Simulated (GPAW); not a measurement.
# CuO (Tenorite): optical spectrum from first principles, part 2 of 2

Aim: the dielectric function of CuO (Tenorite), and the optical constants that follow from it.

GPAW 26.7.0; DFT, PBE, plane-wave PAW (GPAW data sets), scalar-relativistic, RPA, optical limit.

So far. Step 2 (Ground state): There are states at the Fermi level within the smearing, so the occupations stay smeared and the carriers get a Drude term.

## Step 4: Dielectric function, RPA

Transitions between filled and empty bands, summed over the zone, give the optical response, so mesh, band count and broadening shape it.

The induced potential is part of this response.

This step: DFT, PBE, plane-wave PAW (GPAW data sets), scalar-relativistic, RPA, optical limit (GPAW 26.7.0).

df.py

```python
from gpaw.response.df import DielectricFunction

df = DielectricFunction('full.gpw', frequencies={'type': 'nonlinear', 'domega0': 0.03, 'omega2': 8},
                        ecut=60,
                        eta=0.15,
                        nbands=39,
                        rate=0.1,
                        txt='df.txt')
for direction in ['x', 'y', 'z']:
    df.get_dielectric_function(xc='RPA', direction=direction, filename=f'df_{direction}.csv')
```

Run with:

```
$ OMP_NUM_THREADS=1 python df.py
```

Numbers of over 12 decimals in the logs are rounded to 6 here.

The log of the run:

```text
Using integrator: PointIntegrator
NonLinearFrequencyDescriptor(from 0.000 to 56.600 eV, 481 points)
Nonperiodic BCs:  [False False False]
Using integrator: PointIntegrator
NonLinearFrequencyDescriptor(from 0.000 to 56.600 eV, 481 points)
Nonperiodic BCs:  [False False False]
Using integrator: PointIntegrator

Calculating chi0 body with:
    Ground state adapter containing:
    Number of spins: 1
    Number of kpoints: 726
    Number of irreducible kpoints: 364
    Number of completely occupied states: 16
    Number of partially occupied states: 18

    Linear response parametrization:
    q_c: [0.0, 0.0, 0.0]
    Number of frequency points: 481
    Planewave cutoff: 60.0
    Number of bands: 39
    Number of planewaves: 41
    Broadening (eta): 0.15

Integrating chi0 body.

Symmetries of q_c:
    Direct symmetries (Uq -> q): 1
    Indirect symmetries (TUq -> q): 1
In total 2 allowed symmetries.

364 groups of equivalent kpoints. 49.862259% reduction.

Integral kind: spectral function

Calculating chi0 optical extensions with:
    Ground state adapter containing:
    Number of spins: 1
    Number of kpoints: 726
    Number of irreducible kpoints: 364
    Number of completely occupied states: 16
    Number of partially occupied states: 18

    Linear response parametrization:
    Number of frequency points: 481
    Planewave cutoff: 60.0
    Number of bands: 39
    Number of planewaves: 41
    Broadening (eta): 0.15
Integrating chi0 head and wings.

Symmetries of q_c:
    Direct symmetries (Uq -> q): 1
    Indirect symmetries (TUq -> q): 1
In total 2 allowed symmetries.

364 groups of equivalent kpoints. 49.862259% reduction.

Integral kind: spectral function wings

Calculating drude chi0 with:
    Number of frequency points:481
    Plasma frequency decay rate: 0.1 eV

    Ground state adapter containing:
    Number of spins: 1
    Number of kpoints: 726
    Number of irreducible kpoints: 364
    Number of completely occupied states: 16
    Number of partially occupied states: 18

Symmetries of q_c:
    Direct symmetries (Uq -> q): 1
    Indirect symmetries (TUq -> q): 1
In total 2 allowed symmetries.

364 groups of equivalent kpoints. 49.862259% reduction.

Integral kind: intraband
Plasma frequency:
[[4.12-0.j   0.  +0.j   0.  +3.31j]
 [0.  +0.j   2.26-0.j   0.  -0.j  ]
 [0.  +3.31j 0.  -0.j   4.49-0.j  ]]
```

Elapsed: 34 s, on 1 thread of Arm Neoverse V2, shared host; peak memory 0.29 GiB.

Some rows of df_x.csv (energy; Re and Im without local fields; Re and Im with them):

```text
0.000000, 1773.653111, -0.000000, 1772.899239, -0.000000
0.555532, -52.424225, 63.137885, -52.489689, 62.796457
1.143969, -17.306652, 10.706055, -17.383042, 10.635359
1.768324, -3.783006, 6.682907, -3.899149, 6.604975
2.431988, -2.684037, 4.226256, -2.788487, 4.225018
3.138794, -0.499812, 1.782873, -0.666478, 1.774999
3.893091, 2.291170, 1.290488, 2.085304, 1.253302
4.699832, 3.752349, 2.717792, 3.464206, 2.594736
5.564682, 2.922917, 4.073865, 2.729538, 3.828840
6.494155, 1.780622, 4.397782, 1.867729, 3.962217
7.495775, 0.389436, 2.888915, 0.421918, 2.952999
8.578281, 0.660112, 2.188904, 0.531553, 2.230057
9.751884, 1.114424, 1.599099, 0.949812, 1.519779
11.028587, 1.525887, 2.217384, 1.356035, 1.935261
12.422601, 1.199568, 2.168120, 1.155787, 1.921694
13.950874, 0.845817, 2.476606, 0.913083, 2.226871
15.633783, 0.144109, 1.874223, 0.237437, 1.766262
17.496047, 0.161364, 1.270837, 0.228021, 1.174703
19.567954, 0.085228, 1.213503, 0.366082, 1.076147
```

The Im ε has structure finer than the step of the table below, so its rows give means over 1 eV, whole bins alone (the curve runs from 0.305 to 21.9 eV). Peaks (eV: height): E ∥ x 5.9: 4.34, 14.0: 2.27; E ∥ y 1.9: 5.97, 6.7: 5.03, 11.0: 2.63; E ∥ z 1.8: 12.8, 4.7: 3.74, 10.8: 3.05.

Sum at mesh points, not converged in k. The Im ε by photon energy; means over each step:

| photon energy (eV) | E ∥ x | E ∥ y | E ∥ z |
| --- | --- | --- | --- |
| 1 | 23.1 | 10.1 | 17.2 |
| 2 | 6.06 | 5.22 | 10.8 |
| 3 | 2.37 | 2.75 | 4.81 |
| 4 | 1.54 | 1.93 | 2.61 |
| 5 | 3.13 | 4.24 | 3.31 |
| 6 | 3.94 | 4.77 | 2.98 |
| 7 | 3.81 | 3.96 | 3.34 |
| 8 | 2.64 | 2.61 | 2.30 |
| 9 | 1.99 | 1.71 | 1.32 |
| 10 | 1.61 | 2.08 | 1.76 |
| 11 | 1.94 | 2.54 | 2.80 |
| 12 | 2.01 | 2.16 | 2.52 |
| 13 | 2.03 | 1.74 | 1.71 |
| 14 | 2.15 | 1.59 | 1.51 |
| 15 | 1.99 | 1.68 | 1.52 |
| 16 | 1.64 | 1.50 | 1.43 |
| 17 | 1.31 | 1.24 | 1.40 |
| 18 | 1.15 | 1.11 | 1.36 |
| 19 | 1.06 | 1.09 | 1.32 |
| 20 | 1.03 | 0.910 | 1.16 |
| 21 | 0.855 | 0.749 | 0.955 |

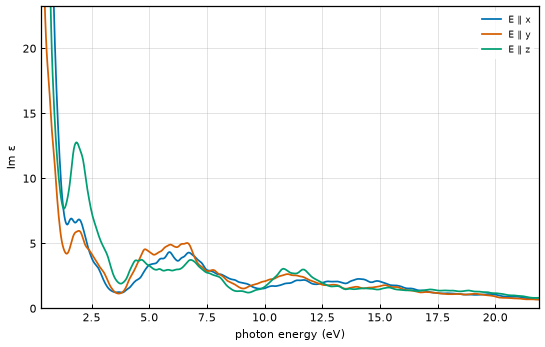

Im ε against photon energy. Below 1 eV the curve runs off the scale.

Values under 1 per cm are given as 1; sum at mesh points, not converged in k. Absorption coefficient against photon energy:

| photon energy (eV) | E ∥ x (1/cm) | E ∥ y (1/cm) | E ∥ z (1/cm) |
| --- | --- | --- | --- |
| 1.01 | 5.1e5 | 2.4e5 | 4.2e5 |
| 1.99 | 4.7e5 | 2.8e5 | 5.3e5 |
| 3.02 | 4.1e5 | 2.7e5 | 5.9e5 |
| 3.98 | 1.8e5 | 1.5e5 | 3.1e5 |
| 4.98 | 4.2e5 | 5.1e5 | 5.6e5 |
| 6.02 | 7.0e5 | 7.5e5 | 5.8e5 |
| 6.99 | 9.1e5 | 9.7e5 | 8.6e5 |
| 8.03 | 8.3e5 | 8.7e5 | 8.5e5 |
| 9.02 | 7.8e5 | 5.9e5 | 5.3e5 |
| 10.03 | 6.3e5 | 7.4e5 | 5.6e5 |
| 11.03 | 7.9e5 | 1.1e6 | 1.1e6 |
| 12.02 | 9.5e5 | 1.1e6 | 1.3e6 |
| 13.00 | 1.1e6 | 1.1e6 | 1.1e6 |
| 14.04 | 1.3e6 | 1.1e6 | 1.0e6 |
| 14.96 | 1.4e6 | 1.1e6 | 1.0e6 |
| 16.03 | 1.4e6 | 1.3e6 | 1.1e6 |
| 16.96 | 1.3e6 | 1.2e6 | 1.2e6 |
| 18.05 | 1.2e6 | 1.1e6 | 1.3e6 |
| 18.97 | 1.2e6 | 1.2e6 | 1.4e6 |
| 20.06 | 1.3e6 | 1.2e6 | 1.4e6 |
| 20.95 | 1.2e6 | 1.0e6 | 1.3e6 |

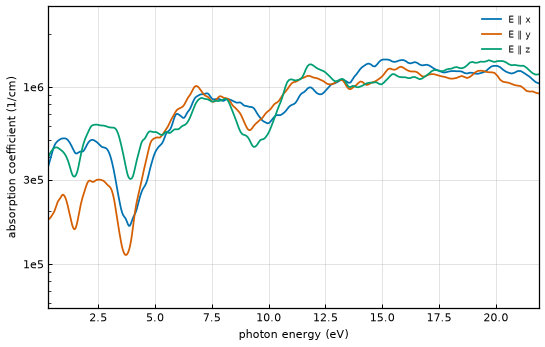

Absorption coefficient against photon energy.

The reflectivity at normal incidence has structure finer than the step of the table below, so its rows give means over 2 eV, whole bins alone (the curve runs from 0.305 to 21.9 eV). Peaks (eV: height): E ∥ x 7.0: 23.8, 15.2: 17.0; E ∥ y 2.0: 27.4, 6.8: 28.3, 11.7: 16.9, 15.8: 14.3; E ∥ z 2.2: 51.2, 7.0: 22.5, 11.9: 20.8.

Sum at mesh points, not converged in k. The reflectivity at normal incidence by photon energy; means over each step:

| photon energy (eV) | E ∥ x (%) | E ∥ y (%) | E ∥ z (%) |
| --- | --- | --- | --- |
| 2 | 54.7 | 24.9 | 49.7 |
| 4 | 13.5 | 15.5 | 24.2 |
| 6 | 20.4 | 23.8 | 17.9 |
| 8 | 19.0 | 18.2 | 17.1 |
| 10 | 10.1 | 11.3 | 9.97 |
| 12 | 11.7 | 15.2 | 17.7 |
| 14 | 14.0 | 11.4 | 11.6 |
| 16 | 16.1 | 12.9 | 10.6 |
| 18 | 12.4 | 10.2 | 11.0 |
| 20 | 11.2 | 9.84 | 12.6 |

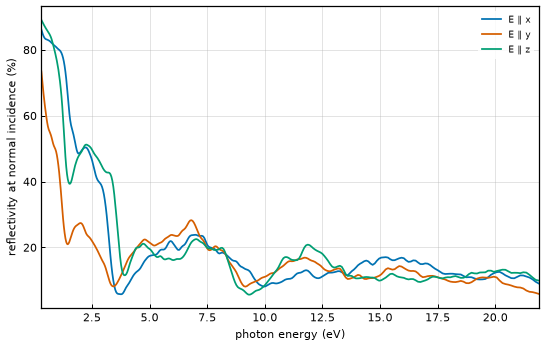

Reflectivity at normal incidence against photon energy.

The loss function −Im 1/ε at q → 0 has structure finer than the step of the table below, so its rows give means over 1 eV, whole bins alone (the curve runs from 0.305 to 21.9 eV). Peaks (eV: height): E ∥ x 3.3: 0.714, 9.5: 0.515; E ∥ y 3.2: 0.278, 8.8: 0.504, 20.2: 1.06; E ∥ z 3.7: 0.514, 8.6: 0.630, 21.6: 1.12.

Sum at mesh points, not converged in k. The loss function −Im 1/ε at q → 0 by energy loss; means over each step:

| energy loss (eV) | E ∥ x | E ∥ y | E ∥ z |
| --- | --- | --- | --- |
| 1 | 0.0264 | 0.120 | 0.0484 |
| 2 | 0.123 | 0.153 | 0.0887 |
| 3 | 0.412 | 0.235 | 0.183 |
| 4 | 0.240 | 0.0822 | 0.330 |
| 5 | 0.154 | 0.127 | 0.269 |
| 6 | 0.195 | 0.163 | 0.270 |
| 7 | 0.252 | 0.258 | 0.283 |
| 8 | 0.367 | 0.377 | 0.442 |
| 9 | 0.462 | 0.435 | 0.493 |
| 10 | 0.426 | 0.312 | 0.258 |
| 11 | 0.346 | 0.328 | 0.287 |
| 12 | 0.391 | 0.443 | 0.395 |
| 13 | 0.398 | 0.524 | 0.565 |
| 14 | 0.404 | 0.534 | 0.577 |
| 15 | 0.487 | 0.519 | 0.561 |
| 16 | 0.607 | 0.639 | 0.615 |
| 17 | 0.751 | 0.743 | 0.611 |
| 18 | 0.823 | 0.790 | 0.655 |
| 19 | 0.858 | 0.806 | 0.701 |
| 20 | 0.917 | 0.985 | 0.828 |
| 21 | 1.08 | 1.03 | 0.999 |

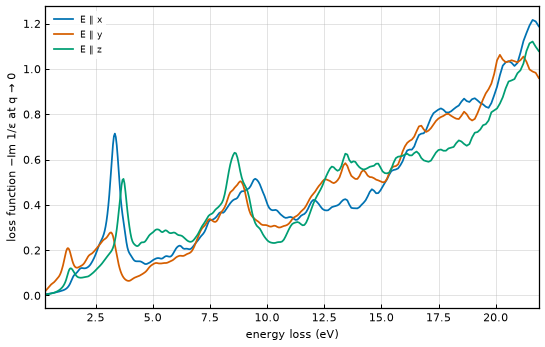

Loss function −Im 1/ε at q → 0 against energy loss.

Sum at mesh points, not converged in k. The Im ε, E ∥ x by photon energy; read off at these points:

| photon energy (eV) | without local fields | with local fields |
| --- | --- | --- |
| 2.0 | 6.85 | 6.78 |
| 4.0 | 1.46 | 1.41 |
| 6.0 | 4.39 | 4.10 |
| 6.7 | 4.58 | 4.29 |
| 8.0 | 2.57 | 2.61 |
| 10.0 | 1.63 | 1.54 |
| 12.0 | 2.18 | 1.95 |
| 14.0 | 2.49 | 2.25 |
| 16.0 | 1.73 | 1.63 |
| 18.0 | 1.27 | 1.16 |
| 20.0 | 1.03 | 1.05 |

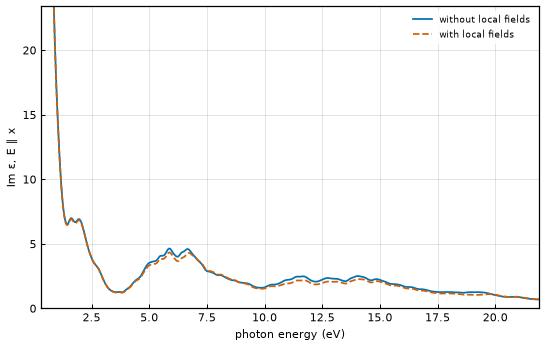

Im ε, E ∥ x against photon energy. Below 1 eV the curve runs off the scale.

At chosen wavelengths:

| wavelength (nm) | n x | k x | R (%) x | 1/α x | n y | k y | R (%) y | 1/α y |
| --- | --- | --- | --- | --- | --- | --- | --- | --- |
| 1550 | 2.25 | 6.218 | 81.7 | 20 nm | 2.30 | 2.872 | 51.9 | 43 nm |
| 1064 | 1.18 | 4.238 | 79.2 | 20 nm | 1.59 | 1.786 | 35.7 | 47 nm |
| 633 | 1.48 | 2.315 | 48.6 | 22 nm | 2.17 | 1.376 | 27.3 | 37 nm |
| 450 | 0.98 | 1.629 | 40.4 | 22 nm | 1.66 | 1.050 | 18.8 | 34 nm |
| 365 | 0.95 | 0.695 | 11.4 | 42 nm | 1.60 | 0.464 | 8.2 | 63 nm |
| 308 | 1.63 | 0.446 | 8.3 | 55 nm | 2.23 | 0.394 | 15.8 | 62 nm |
| 193 | 1.77 | 1.102 | 20.3 | 14 nm | 1.88 | 1.320 | 25.1 | 12 nm |

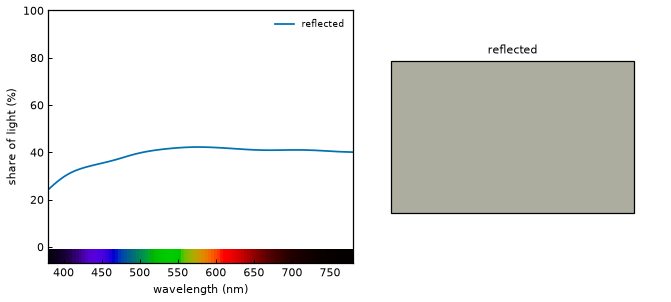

Light reflected across the visible range, with the colour that it makes of daylight (sRGB).

In reflection the computed colour is faintly yellow-green: x = 0.324, y = 0.348, luminous reflectivity 41 %.

## Step 5: What came out

What this shows: At this level (PBE, RPA) CuO is a metal. The mesh is too coarse to trust the carriers' weight, the reflectivity or the colour to better than tens of per cent. In reflection the computed colour is faintly yellow-green: x = 0.324, y = 0.348, luminous reflectivity 41 %. The carriers' damping of 0.1 eV is typed, not computed; it shapes the response at the lowest energies. The run has no spin polarisation; magnetic order or correlation, untested here, could change the spectrum. In this version of GPAW the matrix elements of the optical limit are incomplete, which can lower ε − 1 by up to a tenth where first-row anions or d states rule, and shift it by more in d metals. GPAW's carrier term has the form −ωp²/(ω + i·rate)², which damps like twice the rate and fails at low energy, so the curves leave the lowest energies out. The sum runs over mesh points 0.21 Å⁻¹ apart with no interpolation, so peaks are partly noise of the mesh, and the Drude plasma energy, a sum over the Fermi surface, isn't converged.

[Machine, clock and banner lines and Python warnings are left out of the logs.]

[Logs are printed without paths, hosts, clocks, repeated set-up lines and the standing remarks that a program may print on its own settings, such as how far it seeks lower states.]

[Hosts, paths, dates, database ids (printed as entryN), source tags and the programs' standing remarks are cut or masked in the printed files.]
